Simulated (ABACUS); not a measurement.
## Band-structure run of CaO (part 1 of 2)

System: CaO (Fm-3m, 2 atoms in the cell).
Method: Kohn-Sham DFT of a periodic cell, PBE, SG15 ONCV 1.2 PBE, no spin polarisation (ABACUS 3.10.1).

The structure derives from a Materials Project entry.

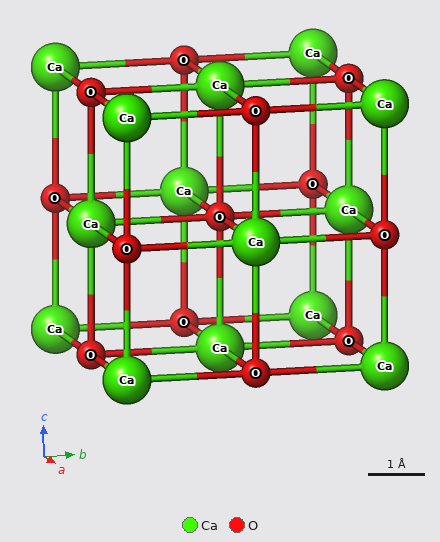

Fig. 1: The structure (ball-and-stick view of the cell 4 times as large as that of the calculation, set on its symmetry axes, seen slightly off an axis). Near neighbours in the crystal (not all of them lie inside the picture): Ca has 6 O at 2.40 Å; O has 6 Ca at 2.40 Å.

**Input**
```python
"""ABACUS run from a structure file: ASE reads it, the script writes STRU, KPT and INPUT."""
import re
import subprocess
from ase.io import read
from ase.units import Bohr

atoms = read("CaO.cif")
atoms = atoms[(-atoms.numbers).argsort(kind="stable")]  # ABACUS lists atoms element by element
pseudo = {'Ca': 'Ca_ONCV_PBE-1.2.upf', 'O': 'O_ONCV_PBE-1.2.upf'}
orbital = {'Ca': 'Ca_confined-atom_9au_3s2p2d.orb', 'O': 'O_confined-atom_6au_2s2p1d.orb'}
magmoms = None
kmesh = [9, 9, 9]
params = {
    'suffix': 'CaO',
    'calculation': 'scf',
    'basis_type': 'lcao',
    'pseudo_dir': './',
    'orbital_dir': './',
    'symmetry': 1,
    'dft_functional': 'pbe',
    'ecutwfc': 100,
    'pseudo_rcut': 10,
    'nspin': 1,
    'nbands': 18,
    'ks_solver': 'genelpa',
    'smearing_method': 'fd',
    'smearing_sigma': 0.00367493,
    'scf_thr': 1e-07,
    'scf_nmax': 100,
    'mixing_type': 'broyden',
    'mixing_beta': 0.7,
    'cal_force': 1,
    'cal_stress': 1,
    'out_mul': 1,
    'out_chg': 1,
}

symbols = atoms.get_chemical_symbols()
elements = list(dict.fromkeys(symbols))
lines = ["ATOMIC_SPECIES"] + [f"{e} {atoms.get_masses()[symbols.index(e)]:.4f} {pseudo[e]}" for e in elements]
if orbital:
    lines += ["", "NUMERICAL_ORBITAL"] + [orbital[e] for e in elements]
lines += ["", "LATTICE_CONSTANT", f"{1 / Bohr:.10f}", "", "LATTICE_VECTORS"]
lines += [" ".join(f"{x:.10f}" for x in v) for v in atoms.cell]
lines += ["", "ATOMIC_POSITIONS", "Direct"]
for e in elements:
    lines += ["", e, "0.0", str(symbols.count(e))]
    for i, p in enumerate(atoms.get_scaled_positions(wrap=False)):
        if symbols[i] == e:
            mag = "" if magmoms is None else " mag " + " ".join(str(x) for x in (magmoms[i] if isinstance(magmoms[i], list) else [magmoms[i]]))
            lines.append(" ".join(f"{x:.10f}" for x in p) + " 1 1 1" + mag)
open("STRU", "w").write("\n".join(lines) + "\n")
open("KPT", "w").write("K_POINTS\n0\nGamma\n%d %d %d 0 0 0\n" % tuple(kmesh))
open("INPUT", "w").write("INPUT_PARAMETERS\n" + "".join(f"{k:<20s}{v}\n" for k, v in params.items()))

done = subprocess.run(['mpirun', '-np', '4', 'abacus'])
if done.returncode:
    raise SystemExit(done.returncode)
log = open("OUT.CaO/running_scf.log").read()
print("final energy (eV):", re.findall(r"FINAL_ETOT_IS (\S+)", log))
```

**File CaO.cif**
```
data_CaO
_cell_length_a 3.39914106
_cell_length_b 3.39914106
_cell_length_c 3.39914106
_cell_angle_alpha 60.00000000
_cell_angle_beta 60.00000000
_cell_angle_gamma 60.00000000
_space_group_name_H-M_alt 'P1'
_space_group_name_Hall 'P 1'
_space_group_IT_number 1
loop_
_space_group_symop_operation_xyz
'x,y,z'
loop_
_atom_site_label
_atom_site_type_symbol
_atom_site_symmetry_multiplicity
_atom_site_Wyckoff_symbol
_atom_site_fract_x
_atom_site_fract_y
_atom_site_fract_z
_atom_site_occupancy
Ca1 Ca 1 a 0.0000000000 0.0000000000 0.0000000000 1
O1 O 1 a 0.5000000000 0.5000000000 0.5000000000 1
```

**File INPUT**
```
INPUT_PARAMETERS
suffix              CaO
calculation         scf
basis_type          lcao
pseudo_dir          ./
orbital_dir         ./
symmetry            1
dft_functional      pbe
ecutwfc             100
pseudo_rcut         10
nspin               1
nbands              18
ks_solver           genelpa
smearing_method     fd
smearing_sigma      0.00367493
scf_thr             1e-07
scf_nmax            100
mixing_type         broyden
mixing_beta         0.7
cal_force           1
cal_stress          1
out_mul             1
out_chg             1
```

**File STRU**
```
ATOMIC_SPECIES
Ca 40.0780 Ca_ONCV_PBE-1.2.upf
O 15.9990 O_ONCV_PBE-1.2.upf

NUMERICAL_ORBITAL
Ca_confined-atom_9au_3s2p2d.orb
O_confined-atom_6au_2s2p1d.orb

LATTICE_CONSTANT
1.8897261258

LATTICE_VECTORS
3.3991410600 0.0000000000 0.0000000000
1.6995705300 2.9437425090 0.0000000000
1.6995705300 0.9812475030 2.7753870536

ATOMIC_POSITIONS
Direct

Ca
0.0
1
0.0000000000 0.0000000000 0.0000000000 1 1 1

O
0.0
1
0.5000000000 0.5000000000 0.5000000000 1 1 1
```

**File KPT**
```
K_POINTS
0
Gamma
9 9 9 0 0 0
```

Command:
```bash
OMP_NUM_THREADS=1 python run_abacus.py > log
```

**The program's output**
```
ABACUS v3.10.1

               Atomic-orbital Based Ab-initio Computation at UStc

 ------------------------------------------------------------------------------------

 READING GENERAL INFORMATION
                           global_out_dir = OUT.CaO/
                           global_in_card = INPUT
                               pseudo_dir = ./
                              orbital_dir = ./
                                    DSIZE = 4
                                    GSIZE = 1

 READING UNITCELL INFORMATION
                                    ntype = 2
                  lattice constant (Bohr) = 1.88973
              lattice constant (Angstrom) = 1

 READING ATOM TYPE 1
                               atom label = Ca
                      L=0, number of zeta = 3
                      L=1, number of zeta = 2
                      L=2, number of zeta = 2
             number of atom for this type = 1

 READING ATOM TYPE 2
                               atom label = O
                      L=0, number of zeta = 2
                      L=1, number of zeta = 2
                      L=2, number of zeta = 1
             number of atom for this type = 1

                        TOTAL ATOM NUMBER = 2
DIRECT COORDINATES
    atom                   x                   y                   z     mag                  vx                  vy                  vz
taud_Ca1            0.0000000000        0.0000000000        0.0000000000  0.0000        0.0000000000        0.0000000000        0.0000000000
taud_O1            0.5000000000        0.5000000000        0.5000000000  0.0000        0.0000000000        0.0000000000        0.0000000000

                          Volume (Bohr^3) = 187.408
                             Volume (A^3) = 27.771

 Lattice vectors: (Cartesian coordinate: in unit of a_0)
             +3.39914                  +0                  +0
             +1.69957            +2.94374                  +0
             +1.69957           +0.981248            +2.77539
 Reciprocal vectors: (Cartesian coordinate: in unit of 2 pi/a_0)
            +0.294192           -0.169852           -0.120103
                   -0           +0.339704           -0.120103
                   +0                  -0            +0.36031
 The esolver type has been set to : ksdft_lcao

                PAO radial cut off (Bohr) = 10

 Read in pseudopotential file is Ca_ONCV_PBE-1.2.upf
                     pseudopotential type = NC
          exchange-correlation functional = PBE
                 nonlocal core correction = 0
                        valence electrons = 10
                                     lmax = 2
                           number of zeta = 0
                     number of projectors = 6
                           L of projector = 0
                           L of projector = 0
                           L of projector = 1
                           L of projector = 1
                           L of projector = 2
                           L of projector = 2
                PAO radial cut off (Bohr) = 10

 Read in pseudopotential file is O_ONCV_PBE-1.2.upf
                     pseudopotential type = NC
          exchange-correlation functional = PBE
                 nonlocal core correction = 0
                        valence electrons = 6
                                     lmax = 1
                           number of zeta = 0
                     number of projectors = 4
                           L of projector = 0
                           L of projector = 0
                           L of projector = 1
                           L of projector = 1
     initial pseudo atomic orbital number = 0

 SETUP THE ELECTRONS NUMBER
            electron number of element Ca = 10
      total electron number of element Ca = 10
             electron number of element O = 6
       total electron number of element O = 6
            AUTOSET number of electrons:  = 16
                           occupied bands = 8
                                   NLOCAL = 32
                                   NBANDS = 18
                                   NBANDS = 18
                                   NLOCAL = 32

%%%%%%%%%%%%%%%%%%%%%%%%%%%%%%%%%%%%%%%%%%%%%%%%%%%%%%%%%%%%%%%%%%%%%%%%%%%%%%%%%%%%%%%%%%%%%%%%%%%%%%%%%%
 Warning: the number of valence electrons in pseudopotential > 2 for Ca: [Ar] 4s2
 Pseudopotentials with additional electrons can yield (more) accurate outcomes, but may be less efficient.
 If you're confident that your chosen pseudopotential is appropriate, you can safely ignore this warning.
%%%%%%%%%%%%%%%%%%%%%%%%%%%%%%%%%%%%%%%%%%%%%%%%%%%%%%%%%%%%%%%%%%%%%%%%%%%%%%%%%%%%%%%%%%%%%%%%%%%%%%%%%%

 SETUP THE PLANE WAVE BASIS
 energy cutoff for charge/potential (unit:Ry) = 400
            fft grid for charge/potential = [ 45, 45, 45 ]
                        fft grid division = [ 3, 3, 3 ]
        big fft grid for charge/potential = [ 15, 15, 15 ]
                                     nbxx = 900
                                     nrxx = 24300

 SETUP PLANE WAVES FOR CHARGE/POTENTIAL
                    number of plane waves = 25509
                         number of sticks = 1147

 PARALLEL PW FOR CHARGE/POTENTIAL
     PROC   COLUMNS(POT)             PW
        1            286           6377
        2            287           6376
        3            287           6378
        4            287           6378
 --------------- sum -------------------
        4           1147          25509
                            number of |g| = 281
                                  max |g| = 36.1774
                                  min |g| = 0.129823

----------- Double Check Mixing Parameters Begin ------------
mixing_type: broyden
mixing_beta: 0.7
mixing_gg0: 1
mixing_gg0_min: 0.1
mixing_ndim: 8
----------- Double Check Mixing Parameters End ------------

 LATTICE VECTORS: (CARTESIAN COORDINATE: IN UNIT OF A0)
             +3.39914                  +0                  +0
             +1.69957            +2.94374                  +0
             +1.69957           +0.981248            +2.77539
                       right hand lattice = 1
                                   NORM_A = 3.39914
                                   NORM_B = 3.39914
                                   NORM_C = 3.39914
                           ALPHA (DEGREE) = 60
                           BETA  (DEGREE) = 60
                           GAMMA (DEGREE) = 60

 The lattice vectors have been changed (STRU_SIMPLE.cif)

(for optimal symmetric configuration:)
                             BRAVAIS TYPE = 3
                     BRAVAIS LATTICE NAME = 03. Cubic F (face-centered)
                                    ibrav = 3
                                    IBRAV = 3
                                  BRAVAIS = FACE CENTERED CUBIC
                       LATTICE CONSTANT A = 4.80711
Original cell was already a primitive cell.
                        ROTATION MATRICES = 48
              PURE POINT GROUP OPERATIONS = 48
                   SPACE GROUP OPERATIONS = 48
                              POINT GROUP = O_h
               POINT GROUP IN SPACE GROUP = O_h

 SETUP K-POINTS
                                    nspin = 1
                   Input type of k points = Monkhorst-Pack(Gamma)
                                   nkstot = 729
                       right hand lattice = 1
(for reciprocal lattice: )
                             BRAVAIS TYPE = 2
                     BRAVAIS LATTICE NAME = 02. Cubic I (body-centered)
                                    ibrav = 2
                       right hand lattice = 1
(for k-lattice: )
                             BRAVAIS TYPE = 2
                     BRAVAIS LATTICE NAME = 02. Cubic I (body-centered)
                                    ibrav = 2
                       right hand lattice = 1
                        ROTATION MATRICES = 48
                               nkstot_ibz = 35
K-POINTS REDUCTION ACCORDING TO SYMMETRY
     IBZ    DIRECT_X    DIRECT_Y    DIRECT_Z  WEIGHT  ibz2bz
       1  0.00000000  0.00000000  0.00000000  0.0014       0
       2  0.11111111  0.11111111  0.11111111  0.0110       1
       3  0.22222222  0.22222222  0.22222222  0.0110       2
       4  0.33333333  0.33333333  0.33333333  0.0110       3
       5  0.44444444  0.44444444  0.44444444  0.0110       4
       6  0.11111111  0.11111111  0.00000000  0.0082      10
       7  0.22222222  0.22222222  0.11111111  0.0329      11
       8  0.33333333  0.33333333  0.22222222  0.0329      12
       9  0.44444444  0.44444444  0.33333333  0.0329      13
      10 -0.44444444  0.44444444  0.44444444  0.0329      14
      11  0.44444444  0.33333333  0.33333333  0.0329      15
      12  0.22222222  0.22222222  0.33333333  0.0329      16
      13  0.22222222  0.11111111  0.11111111  0.0165      17
      14  0.22222222  0.22222222  0.00000000  0.0082      20
      15  0.33333333  0.11111111  0.33333333  0.0329      21
      16  0.44444444  0.44444444  0.22222222  0.0329      22
      17 -0.33333333  0.44444444  0.44444444  0.0329      23
      18 -0.44444444  0.33333333  0.33333333  0.0329      24
      19  0.44444444  0.22222222  0.22222222  0.0165      25
      20  0.33333333  0.33333333  0.00000000  0.0082      30
      21  0.44444444  0.44444444  0.11111111  0.0329      31
      22 -0.22222222  0.44444444  0.44444444  0.0329      32
      23 -0.33333333  0.33333333  0.33333333  0.0165      33
      24  0.44444444  0.44444444  0.00000000  0.0082      40
      25 -0.11111111  0.44444444  0.44444444  0.0165      41
      26  0.33333333  0.11111111  0.22222222  0.0329     102
      27  0.44444444  0.33333333  0.22222222  0.0658     103
      28 -0.44444444  0.44444444  0.33333333  0.0658     104
      29  0.44444444  0.33333333  0.11111111  0.0329     112
      30 -0.44444444  0.44444444  0.22222222  0.0658     113
[... 5 further k points ...]

                               nkstot now = 35
[... K-POINTS DIRECT COORDINATES: 35 rows ...]

           k-point number in this process = 35
       minimum distributed K point number = 35
[... stars of the k points ...]

[... K-POINTS CARTESIAN COORDINATES: 35 rows ...]

[... K-POINTS DIRECT COORDINATES: 35 rows ...]

 SETUP PLANE WAVES FOR WAVE FUNCTIONS
     energy cutoff for wavefunc (unit:Ry) = 100
              fft grid for wave functions = [ 45, 45, 45 ]
                    number of plane waves = 4279
                         number of sticks = 349

 PARALLEL PW FOR WAVE FUNCTIONS
     PROC   COLUMNS(POT)             PW
        1             87           1069
        2             88           1071
        3             87           1071
        4             87           1068
 --------------- sum -------------------
        4            349           4279

 SET NONLOCAL PSEUDOPOTENTIAL PROJECTORS
 SET NONLOCAL PSEUDOPOTENTIAL PROJECTORS
 max number of nonlocal projetors among all species is 6

 -------------------------------------------
 SELF-CONSISTENT
 -------------------------------------------

 SETUP SEARCHING RADIUS FOR PROGRAM TO SEARCH ADJACENT ATOMS
                  longest orb rcut (Bohr) = 9
   longest nonlocal projector rcut (Bohr) = 2.52
                     search radius (Bohr) = 23
              searching radius is (Bohr)) = 23
         searching radius unit is (Bohr)) = 1.89
                         PeriodicBoundary = 1
                        Radius(unit:lat0) = 12.2
                                   glayer = [ 6, 6, 6 ]
                             glayer_minus = [ 5, 5, 5 ]

Find the coordinate range of the input atom(unit:lat0).
                                  min_tau = [ -34, -19.6, -13.9 ]
                                  max_tau = [ 37.4, 21.6, 15.3 ]
                                BoxNumber = [ 11, 11, 11 ]
```
